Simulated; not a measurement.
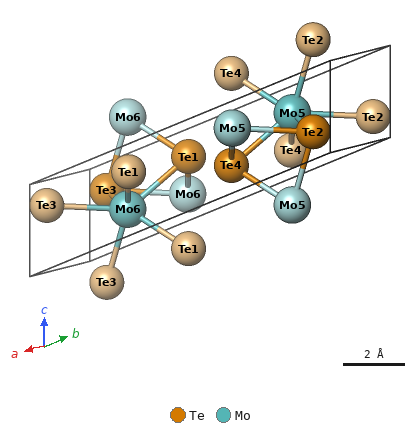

Figure 1. The input geometry (ball-and-stick view of the cell of the calculation, set on other vectors, seen at an oblique angle; neighbours outside the cell are drawn fainter; atoms are numbered from 1 in the order of the input).

## Run report: MoTe2, single-point calculation

MoTe2 (P2₁/m, 6 atoms in the cell), computed with DFT PBEsol+D3(BJ), scalar-relativistic, plane waves, PAW, PAW set soft_1, no spin polarisation.

The structure derives from an entry of the Crystallography Open Database. Figures and captions count atoms from 1; the log counts them from 0 in places.

Input file:
```yaml
crystal:
  lattice:
    - [3.4342568898, 0.0, 0.0]
    - [-1.7171284449, 2.9741537097, 0.0]
    - [0.0, 0.0, 13.3392209036]
  atoms:
    - { symbol: Te, position: [0.2868312791, 0.6666666667, 0.6138999003] }
    - { symbol: Te, position: [0.7131687209, 0.3333333333, 0.1138999003] }
    - { symbol: Te, position: [0.2868312791, 0.6666666667, 0.8861000997] }
    - { symbol: Te, position: [0.7131687209, 0.3333333333, 0.3861000997] }
    - { symbol: Mo, position: [0.3790566218, 0.6666666667, 0.25] }
    - { symbol: Mo, position: [0.6209433782, 0.3333333333, 0.75] }
basis:
  ecutwfc: 420
kpoints:
  mp_grid: { grid: [12, 12, 4] }
hamiltonian:
  xc: pbesol
  pseudopotentials: { kind: paw, paw: { folder: soft_1 } }
  dispersion: d3bj
scf:
  occupations: { method: gaussian, width: 0.03 }
output:
  forces: true
  stress: true
  eigenvalues: true
  write_density: true
  write_potential: true
  elf: true
  volumetric_format: npy
```

Run on 2 threads of Arm Neoverse N1, 98 GiB of memory available, shared host.

Command:
```bash
dft run input.yaml --threads 2 --pin off --max-ram 4096MiB --backend cpu --events-out ev --progress --plain --runs-dir out
```

Output:
```
Warning: [file] the record states the generating functional pbe (its physics header spells it `PBE`), which answers neither for hamiltonian.xc's functional nor for the pbesol family's — results may be inconsistent (PPs are generated against a specific XC)
Warning: [file] the record states the generating functional pbe (its physics header spells it `PBE`), which answers neither for hamiltonian.xc's functional nor for the pbesol family's — results may be inconsistent (PPs are generated against a specific XC)
Engine: dft, aarch64-unknown-linux-gnu
Pseudopotentials: kind: paw
Pseudopotential: Te, paw, valence charge 16, recommended cutoff 420 eV (normal), [file]
Pseudopotential: Mo, paw, valence charge 14, recommended cutoff 420 eV (normal), [file]
Functional definition: PBEsol
  exchange = pbesol_x
  correlation = pbesol_c
Crystal: 6 atoms, lattice volume = 136.247 Å³
Basis set: ecut = 420 eV, 2625 PW (Γ), exchange–correlation on 48×48×180 points (8 copies of the dense FFT grid, shifted against one another)
Bands: 56, of which v1, the nominal top of the filled ones, is band 46 counted from 1 (45 counted from 0)
Symmetry: 4 space group operations
Space group: P21/m (ITA 11), of the structure as read, at distance tolerance 5.1e-5 Å
k-points: 222 of 576
Non-local potential: Te, projectors of the file, l = 0: 2, l = 1: 2, l = 2: 2, l = 3: 1
Non-local potential: Mo, projectors of the file, l = 0: 3, l = 1: 2, l = 2: 2, l = 3: 1
PAW form: soft (Blöchl's): semilocal exchange-correlation on the pseudo side does not see the compensation charge
PAW frozen core: Te, regenerated for the run's functional, and the local potential with it (the file was generated under x = pbe(κ = 0.804, μ = 0.2195149727645171), c = pbe(β = 0.06672455060314922))
PAW frozen core: Mo, regenerated for the run's functional, and the local potential with it (the file was generated under x = pbe(κ = 0.804, μ = 0.2195149727645171), c = pbe(β = 0.06672455060314922))
PAW one-centre angular grid: Te, 590 points (default); XC on 64 Gauss nodes
PAW one-centre angular grid: Mo, 590 points (default); XC on 64 Gauss nodes
Initial density: superposition of atomic densities (chi_scale 0.1, normalization cell, long waves kept (reshape's long-wave potential 0.01 eV rms))
Initial wavefunctions: pseudopotential atomic-orbital guess
Functional: x = pbesol(κ = 0.804, μ = 0.12345679012345678), c = pbesol(β = 0.046)
SCF iter   1: F=—  HF=-37407.874321 eV  |F-HF|=—  |Δ(HF+E_count)|=         —  Δρ=5.61e-2  dr2=5.80e0  ethr=3.10e-3  ⟨swp⟩=7.7  Hψ=49781  notcnv=0
preconditioner: auto → Resta (q_TF=auto, 2.555 Å⁻¹)  ε∞=6.5  [insulator: Δε(μ)=0.445 eV  Ē_g=8.122 eV  σ=0.030 eV  W_gap=1.00  n_scr=52 (ndim 8)  ℏωp=19.1 eV  f_vac=0.000  D(μ)=0.00/eV (n_scr^D=0)  ε∞_Penn≈6.5]
SCF iter   2: F=—  HF=-37406.749489 eV  |F-HF|=—  |Δ(HF+E_count)|=    1.12e0  Δρ=2.99e-2  dr2=1.56e0  ethr=3.10e-3  ⟨swp⟩=2.0  Hψ=17855  notcnv=0  defer=606
SCF iter   3: F=—  HF=-37406.358585 eV  |F-HF|=—  |Δ(HF+E_count)|=   3.91e-1  Δρ=4.02e-3  dr2=1.98e-2  ethr=1.70e-3  ⟨swp⟩=2.3  Hψ=16944  notcnv=0  defer=606
SCF iter   4: F=—  HF=-37406.357727 eV  |F-HF|=—  |Δ(HF+E_count)|=   8.58e-4  Δρ=1.09e-3  dr2=2.58e-3  ethr=2.15e-5  ⟨swp⟩=2.0  Hψ=19700  notcnv=0  defer=606
SCF iter   5: F=—  HF=-37406.357462 eV  |F-HF|=—  |Δ(HF+E_count)|=   2.65e-4  Δρ=2.91e-4  dr2=1.82e-4  ethr=2.81e-6  ⟨swp⟩=2.1  Hψ=15618  notcnv=0  defer=606
SCF iter   6: F=—  HF=-37406.357469 eV  |F-HF|=—  |Δ(HF+E_count)|=   6.87e-6  Δρ=1.07e-4  dr2=2.66e-5  ethr=1.98e-7  ⟨swp⟩=2.0  Hψ=13981  notcnv=0  defer=606
SCF iter   7: F=—  HF=-37406.357436 eV  |F-HF|=—  |Δ(HF+E_count)|=   3.31e-5  Δρ=1.94e-5  dr2=4.99e-7  ethr=2.89e-8  ⟨swp⟩=2.1  Hψ=14983  notcnv=0  defer=606
SCF iter   8: F=-37406.357436 eV  HF=-37406.357436 eV  |F-HF|=2.38e-8  |Δ(HF+E_count)|=   1.34e-7  Δρ=5.83e-6  dr2=4.97e-8  ethr=1.09e-10  ⟨swp⟩=16.7  Hψ=97401  notcnv=0
SCF 1 converged in 8 iterations: F = -37406.357436 eV  dr2 = 4.97e-8
  greatest PAW one-centre occupation: 0.998 electrons in one spin orbital (limit 2), on the Mo atom at site 5 (counted from 0), in its partial waves of l = 0
SCF converged after 8 iterations
Free energy (F): -37406.357436 eV
Harris-Foulkes:  -37406.357436 eV  (|F-HF|=2.38e-8)
Internal energy: -37406.357436 eV  (E = F + TS)
E sigma→0 (E₀):  -37406.357436 eV
Fermi energy:    14.469065 eV
--- Per-component energies (eV) ---
  E_band       = -1003.607801
  E_kinetic    = 1545.442157
  E_local      = -7851.763527  (includes V_loc(G=0)·N_el)
  E_nonlocal   = 579.045634
  E_hartree    = 3744.086398
  E_xc         = -840.992816
  E_vxc        = -852.102659  (∫ρ·V_xc dr)
  E_paw        = -24686.832067  (= ΣΔE_a)
  E_vpaw       = -1912.397993  (= ΣTr[D̂ρ^β])
  E_aug_tail   = 0.000441  (compensation charges beyond the density's cutoff)
  E_ewald      = -9893.859821
  E_disp       = -3.401681  (pairwise vdW)
  E_core_change = 1.917845  (= ΣΔE_core)
  E_smearing   = -0.000000  (= −TS)
  E_closure    = 0.000000  (closes the sum)
  Σ components = -37406.357436   (vs F -37406.357436, Δ=0.00e0)
--- Forces (eV/Å), atoms counted from 1 ---
  atom   1  Te     0.11176460     0.02648249     0.04252194
  atom   2  Te    -0.11176460    -0.02648249     0.04252194
  atom   3  Te     0.11176460     0.02648249    -0.04252194
  atom   4  Te    -0.11176460    -0.02648249    -0.04252194
  atom   5  Mo    -0.08008079    -0.01226638     0.00000000
  atom   6  Mo     0.08008079     0.01226638     0.00000000
  max |Σ_I F_I| component: 1.39e-17 eV/Å
--- Stress (GPa, compression-positive) ---
        0.018587       0.213300      -0.000000
        0.213300       0.136028      -0.000000
       -0.000000      -0.000000       0.367030
  P = ⅓ Tr σ = 0.1739 GPa (1.739 kbar)
--- Band table (eV; the first three rows and the last of 222) ---
  k-point 0: bands = ["-46.6260", "-46.6260", "-22.6584", "-22.6567", "-22.6549", "-22.6539", "-22.6447", "-22.6436", "-22.6430", "-22.6422", "-22.5977", "-22.5909", "-22.5897", "-22.5879", "-22.5859", "-22.5808", "-22.5785", "-22.5780", "-22.5774", "-22.5742", "-22.5687", "-22.5656", "-20.8640", "-20.8640", "-20.6473", "-20.6472", "-20.6443", "-20.6442", "0.4599", "1.0838", "1.2341", "2.1720", "7.5576", "9.4717", "10.3304", "12.2443", "12.2608", "12.2662", "12.2893", "12.6953", "13.0396", "13.0790", "13.1145", "13.1192", "14.1497", "14.1643", "17.0202", "17.2018", "17.2319", "17.2355", "17.4326", "17.4686", "17.6397", "17.8450", "20.2597", "20.5604"]
  k-point 1: bands = ["-46.6260", "-46.6260", "-22.6581", "-22.6570", "-22.6548", "-22.6540", "-22.6445", "-22.6438", "-22.6428", "-22.6423", "-22.5969", "-22.5919", "-22.5905", "-22.5884", "-22.5838", "-22.5804", "-22.5792", "-22.5786", "-22.5768", "-22.5748", "-22.5681", "-22.5659", "-20.8640", "-20.8640", "-20.6473", "-20.6473", "-20.6442", "-20.6442", "0.5064", "0.8604", "1.4990", "2.0743", "7.7377", "8.9260", "10.9301", "12.2498", "12.2614", "12.2654", "12.2823", "12.4340", "13.0515", "13.0844", "13.1058", "13.1114", "14.1558", "14.1644", "17.0346", "17.1506", "17.2291", "17.2298", "17.4674", "17.5476", "17.6120", "17.8015", "20.3444", "20.5389"]
  k-point 2: bands = ["-46.6260", "-46.6260", "-22.6576", "-22.6576", "-22.6544", "-22.6544", "-22.6441", "-22.6441", "-22.6425", "-22.6425", "-22.5949", "-22.5949", "-22.5895", "-22.5895", "-22.5810", "-22.5810", "-22.5795", "-22.5795", "-22.5758", "-22.5758", "-22.5669", "-22.5669", "-20.8640", "-20.8640", "-20.6473", "-20.6473", "-20.6442", "-20.6442", "0.6432", "0.6432", "1.8221", "1.8221", "8.2314", "8.2314", "11.7684", "11.7684", "12.2635", "12.2635", "12.2663", "12.2663", "13.0794", "13.0794", "13.0976", "13.0976", "14.1628", "14.1628", "17.0792", "17.0792", "17.2257", "17.2257", "17.5427", "17.5427", "17.6873", "17.6873", "20.4692", "20.4692"]
  k-point 221: bands = ["-46.6128", "-46.6128", "-22.6750", "-22.6750", "-22.6457", "-22.6457", "-22.6274", "-22.6274", "-22.6147", "-22.6147", "-22.6050", "-22.6050", "-22.6015", "-22.6015", "-22.5972", "-22.5972", "-22.5834", "-22.5834", "-22.5643", "-22.5643", "-22.5503", "-22.5503", "-20.8251", "-20.8251", "-20.7764", "-20.7764", "-20.6814", "-20.6814", "2.9567", "2.9567", "3.4447", "3.4447", "7.9180", "7.9180", "8.7246", "8.7246", "10.2583", "10.2583", "11.5186", "11.5186", "12.0119", "12.0119", "12.9798", "12.9798", "13.7011", "13.7011", "15.5080", "15.5080", "15.7785", "15.7785", "17.3772", "17.3772", "17.6591", "17.6591", "18.0766", "18.0766"]
```

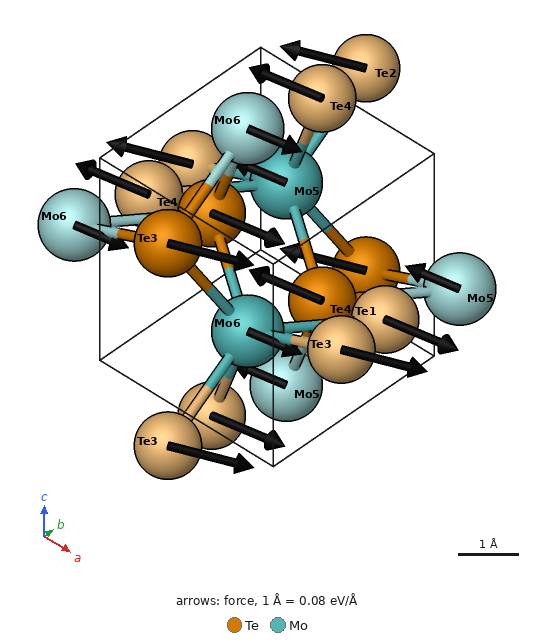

Figure 2. Forces on the atoms as black arrows (ball-and-stick view of the cell of the calculation, set on other vectors, seen slightly off an axis; neighbours outside the cell are drawn fainter; atoms are numbered from 1 in the order of the input). The largest act on all 4 Te atoms (0.12 eV/Å); Mo5, Mo6 (0.08 eV/Å). The geometry is not a stationary point of this energy.

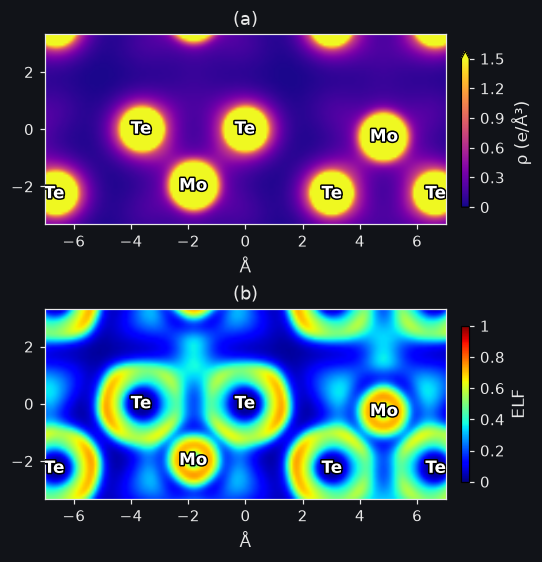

Figure 3. (a) valence electron density; (b) ELF on the (101) plane of the conventional cell. Atoms in the plane: Te and Mo. Te–Mo (2.69 Å): ρ is about 0.47 e/Å³ halfway; the ELF is about 0.55 at the midpoint. Away from the nuclei the density in this plane falls to 0.03 e/Å³ at its lowest. The strong features right at Mo lie inside the PAW spheres (semicore, d or f shells) and say nothing about bonding. In a PAW calculation such maps are meaningful between the atoms, not at the nuclei.

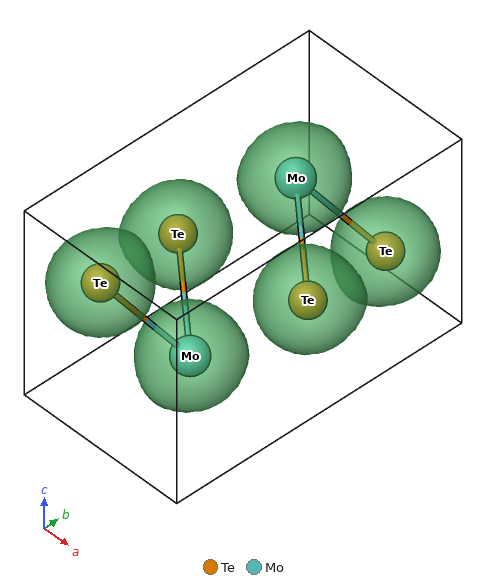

Figure 4. Isosurface of the valence electron density at 0.6 e/Å³ (green), seen slightly off an axis. Sticks mark near contacts. The outline is the cell set on symmetry axes. At this value the density breaks into separate islands; it holds about 75 % of the electrons treated as valence (semicore included). It is pinched off along the Te–Mo (2.69 Å) contacts. On the grid the lowest density along these lines, outside the cores, is 0.47 e/Å³ (Te–Mo, 2.69 Å).

Results in brief:

```tsv
quantity	value
outcome	converged
space group (tolerance 0.01 Å)	P2₁/m (11)
electrons treated	92
free energy	−37406.3574 eV
Fermi energy	14.469 eV
gap on the k-point mesh	0.34 eV
pressure	0.17 GPa
largest force (length of the vector)	0.122 eV/Å
wall time	1.8 min (CPU time 3.6 min)
peak memory	1.2 GiB
```

Warnings of the run: the PAW datasets were made with another functional.
